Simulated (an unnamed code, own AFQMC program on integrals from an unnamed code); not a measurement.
**ZrSi (singlet): AFQMC on the coupled-cluster ladder at distance Zr1–Si2 = 7.691 Å, def2-SVP**

How near does AFQMC come to the top of the ladder for ZrSi (singlet)?

The runs use the unnamed code, Gaussian basis, and an in-house AFQMC program on its integrals; all values are calculated; def2-SVP, frozen cores.

The runs, in order: PBE (unrestricted); PBE0 (unrestricted); B3LYP (unrestricted); B2PLYP (unrestricted); CCSD(T) on RHF; Phaseless AFQMC, single-determinant trial on RHF; UHF; CCSD(T) on UHF; Phaseless AFQMC, CISD trial on UHF; Phaseless AFQMC, single-determinant trial on UHF.

20 further runs of the same task are left out: 20 that didn't finish. Runs told in other sessions of the task aren't counted.

## Step 1: The geometry

The geometry derives from a PBE0/def2-TZVP stationary point (not a proven minimum). One bond is set to the value named and the two fragments are kept rigid. No spin-orbit coupling is included. Elements past krypton take def2 core potentials.

2 atoms, charge 0, spin multiplicity 1.

Atoms are counted from 1 here; the program's logs count them from 0.

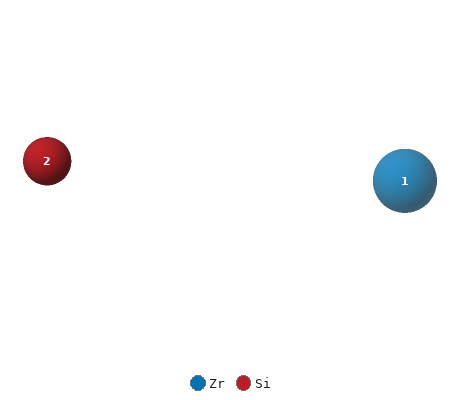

The geometry (zirconium blue, silicon red); atoms are numbered from 1 in the order of the file.

## Step 2: PBE (unrestricted)

Input file in.yaml:

```yaml
crystal:
  periodic: [false, false, false]
  atoms:
    - {symbol: Zr, position_ang: [0.000000, 0.000000, 0.000000]}
    - {symbol: Si, position_ang: [0.000000, 0.000000, 7.691000]}
basis:
  gaussian: {orbitals: def2-SVP}
magnetization: {spin_polarized: true, initial_magnetization: 0}
hamiltonian: {xc: {name: PBE}}
output: {orbitals: {seedname: orbitals}}
```

Started as:

```
$ dft run in.yaml --threads 1 --pin off --events-out ev --progress --plain --max-ram 1382MiB
```

Standard output (excerpt; [...] marks lines left out):

```text
Functional definition: PBE
  name "PBE"
  cite "Perdew, Burke & Ernzerhof, Phys. Rev. Lett. 77, 3865 (1996) doi:10.1103/PhysRevLett.77.3865"
  parent pbe
[...]
474 factors; their error is unknown
[...]
mean field -9143.34909395 eV, -336.0118816179 hartree, gradient 2.9e-8 eV, S^2 2.440045; 40 other end points of the search recorded, 0 dependent functions left out
reference -9143.34913636 eV, -336.0118831767 hartree; 13, 13 occupied and 36, 36 virtual orbitals, 474 factors
Total energy: -9143.34913636 eV, -336.0118831767 hartree
```

Run time: 2.8 min. Hardware: 1 thread of Intel Xeon Platinum 8488C (Sapphire Rapids), shared host.

From the report: ⟨S²⟩ of the determinant 2.440 (pure singlet: 0.00). The determinant of PBE (⟨S²⟩ 2.44) is far from a pure spin state, so its energy mixes those of several spin states; that is harmless only where they are near-degenerate.

## Step 3: PBE0 (unrestricted)

in.yaml, as its differences from that of step 2:

```diff
@@ -8,3 +8,3 @@
 magnetization: {spin_polarized: true, initial_magnetization: 0}
-hamiltonian: {xc: {name: PBE}}
+hamiltonian: {xc: {name: PBE0}}
 output: {orbitals: {seedname: orbitals}}
```

Launched as before.

Standard output (excerpt; [...] marks lines left out):

```text
Functional definition: PBE0
  name "PBE0"
  cite "Adamo & Barone, J. Chem. Phys. 110, 6158 (1999) doi:10.1063/1.478522"
  cite "Perdew, Burke & Ernzerhof, Phys. Rev. Lett. 77, 3865 (1996) doi:10.1103/PhysRevLett.77.3865"
  parent pbe
[...]
496 factors; integrals over basis functions are off by at most 1.7e-4 eV
[...]
mean field -9143.62055004 eV, -336.0218574453 hartree, gradient 5.8e-6 eV, S^2 2.226243; 34 other end points of the search recorded, 0 dependent functions left out
reference -9143.62058156 eV, -336.0218586039 hartree; 13, 13 occupied and 36, 36 virtual orbitals, 496 factors
Total energy: -9143.62058156 eV, -336.0218586039 hartree
```

Wall time 3.1 min (1 thread of Intel Xeon Platinum 8488C (Sapphire Rapids), shared host).

From the report: ⟨S²⟩ of the determinant 2.226 (pure singlet: 0.00). The determinant of PBE0 (⟨S²⟩ 2.23) is far from a pure spin state, so its energy mixes those of several spin states; that is harmless only where they are near-degenerate.

## Step 4: B3LYP (unrestricted)

in.yaml, as its differences from that of step 3:

```diff
@@ -8,3 +8,2 @@
 magnetization: {spin_polarized: true, initial_magnetization: 0}
-hamiltonian: {xc: {name: PBE0}}
-output: {orbitals: {seedname: orbitals}}
+hamiltonian: {xc: {name: B3LYP}}
```

Launched as before.

Standard output (excerpt; [...] marks lines left out):

```text
Functional definition: B3LYP
  name "B3LYP"
  cite "Stephens, Devlin, Chabalowski & Frisch, J. Phys. Chem. 98, 11623 (1994) doi:10.1021/j100096a001"
  cite "Becke, Phys. Rev. A 38, 3098 (1988) doi:10.1103/PhysRevA.38.3098"
  cite "Lee, Yang & Parr, Phys. Rev. B 37, 785 (1988) doi:10.1103/PhysRevB.37.785"
  cite "Vosko, Wilk & Nusair, Can. J. Phys. 58, 1200 (1980) doi:10.1139/p80-159"
[...]
496 factors; integrals over basis functions are off by at most 1.7e-4 eV
[...]
mean field -9148.45809294 eV, -336.1996338680 hartree, gradient 5.8e-8 eV, S^2 2.005732; 34 other end points of the search recorded, 0 dependent functions left out
reference -9148.45834051 eV, -336.1996429659 hartree; 13, 13 occupied and 36, 36 virtual orbitals, 496 factors
Total energy: -9148.45834051 eV, -336.1996429659 hartree
```

Wall time 3.8 min (1 thread of Intel Xeon Platinum 8488C (Sapphire Rapids), shared host).

From the report: ⟨S²⟩ of the determinant 2.006 (pure singlet: 0.00). The determinant of B3LYP (⟨S²⟩ 2.01) is far from a pure spin state, so its energy mixes those of several spin states; that is harmless only where they are near-degenerate.

## Step 5: B2PLYP (unrestricted)

in.yaml, as its differences from that of step 4:

```diff
@@ -8,2 +8,3 @@
 magnetization: {spin_polarized: true, initial_magnetization: 0}
-hamiltonian: {xc: {name: B3LYP}}
+hamiltonian: {xc: {name: B2PLYP}}
+correlation: {electrons: outside_noble_gas}
```

Launched as before.

Standard output (excerpt; [...] marks lines left out):

```text
Functional definition: B2PLYP
  name "B2PLYP"
  cite "Grimme, J. Chem. Phys. 124, 034108 (2006) doi:10.1063/1.2148954"
  cite "Becke, Phys. Rev. A 38, 3098 (1988) doi:10.1103/PhysRevA.38.3098"
  cite "Lee, Yang & Parr, Phys. Rev. B 37, 785 (1988) doi:10.1103/PhysRevB.37.785"
[...]
496 factors; integrals over basis functions are off by at most 1.7e-4 eV
[...]
mean field -9139.04273189 eV, -335.8536257313 hartree, gradient 8.0e-10 eV, S^2 2.009857; 16 other end points of the search recorded, 0 dependent functions left out
9 core orbitals not correlated: weight in the atoms' cores, before any rotation towards them, 1.000 or more for the frozen orbitals, at most 0.000 for the correlated occupied ones
reference -9139.04288649 eV, -335.8536314128 hartree; 4, 4 occupied and 36, 36 virtual orbitals, 496 factors
second order -2.80985129 eV of doubles, -0.00000000 eV of singles
Total energy: -9139.80154634 eV, -335.8815116480 hartree
```

It took 4 min on 1 thread of Intel Xeon Platinum 8488C (Sapphire Rapids), shared host.

From the report: ⟨S²⟩ of the determinant 2.010 (pure singlet: 0.00). The determinant of B2PLYP (⟨S²⟩ 2.01) is far from a pure spin state, so its energy mixes those of several spin states; that is harmless only where they are near-degenerate.

## Step 6: CCSD(T) on RHF

Input file in.yaml:

```yaml
crystal:
  periodic: [false, false, false]
  atoms:
    - {symbol: Zr, position_ang: [0.000000, 0.000000, 0.000000]}
    - {symbol: Si, position_ang: [0.000000, 0.000000, 7.691000]}
basis:
  gaussian: {orbitals: def2-SVP}
magnetization: {spin_polarized: false}
correlation: {method: ccsd_t, electrons: outside_noble_gas, hamiltonian_folder: ham}
```

Launched as before.

Standard output (excerpt; [...] marks lines left out):

```text
Functional definition: HF
  name "HF"
  cite "Fock, Z. Phys. 61, 126 (1930) doi:10.1007/BF01340294"
  parent pbe
[...]
496 factors; integrals over basis functions are off by at most 1.7e-4 eV
[...]
mean field -9117.38261352 eV, -335.0576310631 hartree, gradient 3.8e-11 eV, S^2 0.000000; 42 other end points of the search recorded, 0 dependent functions left out; unrestricted orbitals would lower it
[...]
determinant -9117.38261352 eV, -335.0576310631 hartree, with singles and doubles -9121.53016018 eV, -335.2100505914 hartree
determinant -9117.38240476 eV, -335.0576233912 hartree, with singles and doubles -9121.53087145 eV, -335.2100767300 hartree
determinant -9117.38105007 eV, -335.0575736074 hartree, with singles and doubles -9121.53003663 eV, -335.2100460511 hartree
determinant -9117.37758957 eV, -335.0574464363 hartree, with singles and doubles -9121.52526409 eV, -335.2098706636 hartree
[...]
determinant -9111.46327027 eV, -334.8400992108 hartree, with singles and doubles -9119.52889429 eV, -335.1365054263 hartree
determinant -9111.46327027 eV, -334.8400992108 hartree, with singles and doubles -9123.06047107 eV, -335.2662884793 hartree
unrestricted determinant -9120.84485682 eV, -335.1848661573 hartree, S^2 2.0236
9 core orbitals not correlated: weight in the atoms' cores, before any rotation towards them, 1.000 or more for the frozen orbitals, at most 0.000 for the correlated occupied ones
reference -9111.46327027 eV, -334.8400992108 hartree; 4, 4 occupied and 36, 36 virtual orbitals, 496 factors
second order -22.34471240 eV of doubles, -0.00000000 eV of singles
cycle   1  -6.68780174 eV  change    -1.5e0 eV  update   1.6e-1
[...]
cycle  50  -11.59720596 eV  change    1.5e-6 eV  update   1.3e-6
perturbative correction -3.91338542 eV, -0.1438142615 hartree
WARN: the results are in doubt because among natural orbitals full CI differs from the method by +1.236 eV
Total energy: -9126.97386164 eV, -335.4101029303 hartree
In doubt: among natural orbitals full CI differs from the method by +1.236 eV
```

It took 42 s on 1 thread of Intel Xeon Platinum 8488C (Sapphire Rapids), shared host.

From the report: correlation -15.5106 eV; T1 0.150; largest double amplitude 0.85. Mind the lines of doubt at the end of the log.

This run also writes the integrals to the folder ham.

## Step 7: Phaseless AFQMC, single-determinant trial on RHF

It reads the integrals that the CCSD(T) run on this determinant wrote.

Started as:

```
$ afqmc ham --method phaseless --trial hf --walkers 120 --populations 1 --least-time 40 --time-step 0.005 --steps-per-block 20 --equilibration-blocks 160 --max-blocks 600 --target-error 0.00204 --factor-cut 1e-05 --seed 1884 --taylor-order 6
```

Standard output:

```text
orbitals 40  electrons 4 4  factors 268 of 496
reference energy -334.84009921 Eh
energy of the start -334.840099 Eh
 block  time / (1/Eh)  mean weight  energy / Eh
     1     0.100  1.0011  -334.865393
     2     0.200  1.0011  -334.890772
     3     0.300  1.0015  -334.909771
     4     0.400  0.9999  -334.930888
     5     0.500  1.0006  -334.939924
     6     0.600  1.0011  -334.952913
     7     0.700  1.0010  -334.968401
     8     0.800  1.0000  -334.977106
     9     0.900  0.9997  -334.990123
    10     1.000  1.0004  -334.999883
    20     2.000  1.0000  -335.062331
    39     3.900  1.0019  -335.191729
    58     5.800  1.0004  -335.142773
    77     7.700  0.9999  -335.091702
    96     9.600  1.0037  -335.295243
   115    11.500  0.9996  -335.153371
   134    13.400  1.0028  -335.137799
   153    15.300  0.9990  -335.183904
   172    17.200  0.9997  -335.112782
   191    19.100  0.9980  -335.085060
   210    21.000  0.9999  -335.121358
   229    22.900  1.0011  -335.072070
   248    24.800  0.9997  -335.060688
   267    26.700  1.0028  -335.257143
   286    28.600  0.9997  -335.083531
   305    30.500  0.9981  -335.060216
   324    32.400  0.9987  -335.063269
   343    34.300  1.0002  -335.085120
   362    36.200  1.0020  -335.198242
   381    38.100  0.9967  -335.094949
   400    40.000  0.9998  -335.083056
   419    41.900  1.0010  -335.112618
   438    43.800  0.9986  -335.054447
   457    45.700  1.0018  -335.089125
   476    47.600  1.0004  -335.067121
   495    49.500  0.9992  -335.169279
   514    51.400  0.9997  -335.077215
   533    53.300  0.9993  -335.099443
   552    55.200  0.9989  -335.132395
   571    57.100  1.0029  -335.123588
   590    59.000  1.0013  -335.135860
   609    60.900  0.9993  -335.089488
   628    62.800  0.9936  -335.130649
   647    64.700  0.9996  -335.103897
   666    66.600  1.0011  -335.061384
   685    68.500  1.0017  -335.089681
   704    70.400  1.0016  -335.203542
   723    72.300  1.0006  -335.110992
   742    74.200  1.0006  -335.109234
blocks merged  error / Eh  count
     1  0.002212  600
     2  0.002885  300
     4  0.003746  150
     8  0.004746  75
    16  0.005464  37
    32  0.005755  18
    64  0.006440  9
energy -335.112504 +/- 0.005755 Eh
```

Energy -9118.8758 ± 0.1566 eV. Caveats: constraint bias not in the error; error above the target; large difference.

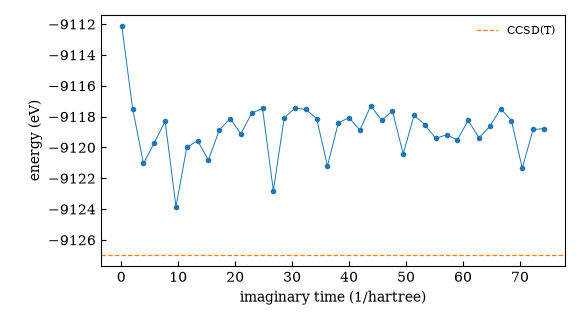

Block energies along the walk.

[end of part 1 of 2]
